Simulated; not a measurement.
# NiO2: a relaxation

The task: find the equilibrium cell of NiO2.

Program: an electronic-structure code. Level of theory: DFT PBEsol, scalar-relativistic, plane waves, PAW. These are calculated values, not measurements.

## Step 1: Starting point

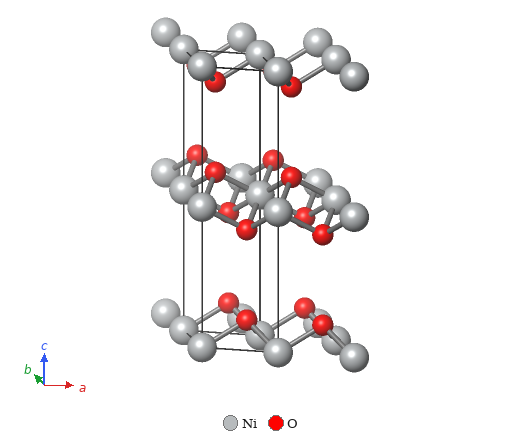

The starting structure, seen slightly off an axis (nickel light grey, oxygen red). 2×2×1 cells are drawn. Atoms on the faces are drawn again on the opposite ones.

As a file:

```cif
data_structure
_symmetry_space_group_name_H-M 'P6_3/mmc'
_symmetry_Int_Tables_number 194
_cell_length_a 2.9122
_cell_length_b 2.9122
_cell_length_c 10.5553
_cell_angle_alpha 90.000
_cell_angle_beta 90.000
_cell_angle_gamma 120.000
_cell_volume 77.52
loop_
_atom_site_label
_atom_site_type_symbol
_atom_site_symmetry_multiplicity
_atom_site_Wyckoff_symbol
_atom_site_fract_x
_atom_site_fract_y
_atom_site_fract_z
_atom_site_occupancy
Ni1 Ni 2 a 0.00000 0.00000 0.00000 1
O1 O 4 f 0.66667 0.33333 0.08908 1
```

The structure comes from the Materials Project (structure only).

## Step 2: A first look at the start

Input file input.yaml:

```yaml
crystal:
  lattice:
    - [2.9121517351, 0.0, 0.0]
    - [-1.4560758676, 2.5219973823, 0.0]
    - [0.0, 0.0, 10.55527]
  atoms:
    - { symbol: Ni, position: [0.0, 0.0, 0.0], spin: 2.0 }
    - { symbol: Ni, position: [0.0, 0.0, 0.5], spin: 2.0 }
    - { symbol: O, position: [0.66666667, 0.33333333, 0.089079], spin: -1.0 }
    - { symbol: O, position: [0.66666667, 0.33333333, 0.410921], spin: -1.0 }
    - { symbol: O, position: [0.33333333, 0.66666667, 0.910921], spin: -1.0 }
    - { symbol: O, position: [0.33333333, 0.66666667, 0.589079], spin: -1.0 }
basis:
  ecutwfc: 420
kpoints:
  mp_grid: { grid: [6, 6, 2] }
hamiltonian:
  xc: pbesol
scf:
  occupations: { method: gaussian, width: 0.1 }
  lower_state_search: "off"
output:
  forces: true
  stress: true
  eigenvalues: true
  populations: true
magnetization:
  spin_polarized: true
```

The run is started by

```
$ dft run input.yaml --threads 1 --pin off --max-ram 2560MiB --backend cpu --events-out ev --progress --plain --runs-dir out
```

Standard output, shortened:

```text
[...]
SCF converged after 17 iterations
Magnetization: 0.0000 μB (30.0000 up, 30.0000 down)
Absolute magnetization: 0.0000 μB (∫|ρ↑−ρ↓|, with the PAW one-centre terms)
Spin contamination: 0.0000 ħ² per cell (⟨S²⟩ above its minimum at these occupations)
Per-site moments (μB) at R_I (Å): [(-2.205093913666051e-6, 0.7946329827693105), (-2.205093913695485e-6, 0.7946329827693107), (1.1791617691208557e-6, 0.7946329827693106), (1.1791617692496587e-6, 0.7946329827693107), (1.17916176906638e-6, 0.7946329827693105), (1.1791617690601563e-6, [...]
Free energy (F): -13847.235581 eV
[...]
E sigma→0 (E₀):  -13847.235581 eV
Fermi energy:    4.740151 eV
[...]
  atom   4  O      0.00000000    -0.00000000     1.03462205
  atom   5  O     -0.00000000    -0.00000000     1.03462205
  atom   6  O     -0.00000000     0.00000000    -1.03462205
[...]
--- Stress (GPa, compression-positive) ---
      -18.844710      -0.000000      -0.000000
       -0.000000     -18.844710       0.000000
       -0.000000       0.000000      -7.965838
  P = ⅓ Tr σ = -15.2184 GPa (-152.184 kbar)
--- Band table (eV; the first three rows and the last of 28) ---
[...]
--- Löwdin populations: 6 sites ---
  site symbol       q [e]    m [muB]
     0     Ni     16.7603    -0.0000
     1     Ni     16.7603    -0.0000
     2      O      6.5600     0.0000
     3      O      6.5600     0.0000
     4      O      6.5600     0.0000
     5      O      6.5600     0.0000
  spilling = 0.003993 (of n_electrons = 60.000000)
```

Wall time 24 s (1 thread of Intel Xeon at 2.50GHz (Skylake/Cascade Lake), shared host); peak memory 0.4 GiB.

Per atom:

| atom | Löwdin electrons |
| --- | --- |
| Ni1 | 16.76 |
| Ni2 | 16.76 |
| O3 | 6.56 |
| O4 | 6.56 |
| O5 | 6.56 |
| O6 | 6.56 |

The Löwdin counts miss 0.24 of the 60 electrons, which the atomic orbitals do not span, so they are no charges.

The probe gives pressure -15.2 GPa, largest force 1.03 eV/Å, gap on this mesh 1.01 eV. Stress or forces are large, so a loose relaxation on a coarse mesh comes first.

[end of part 1 of 4]
